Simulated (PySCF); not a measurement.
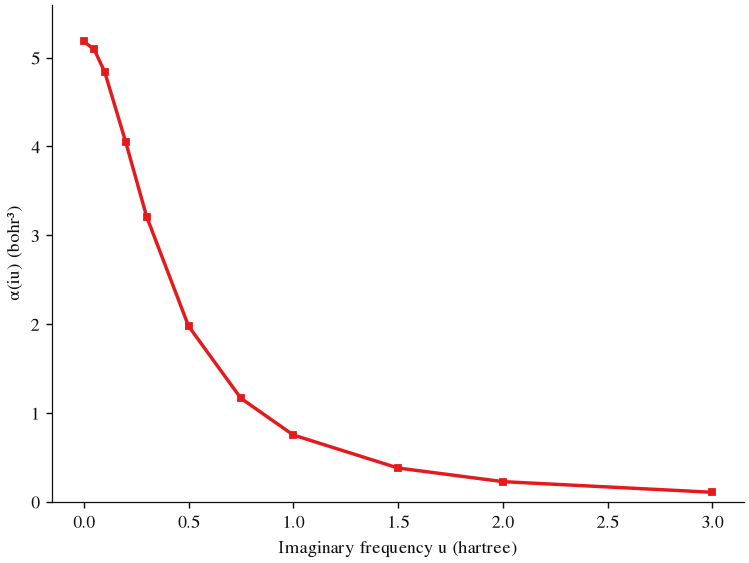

Dipole polarisability at imaginary frequency of neutral hydrogen (1s). Coupled response at the HSE06 level; PySCF, aug-cc-pV5Z, non-relativistic, unrestricted single determinants, no spin-orbit coupling.

What follows from the curve?

Answer. The static dipole polarisability is 5.18 bohr³ (the recommended value is 4.51); α(iu) falls to half of it near u = 0.39 hartree. The Casimir–Polder integral gives C₆ = 7.87 hartree bohr⁶ for two such species.
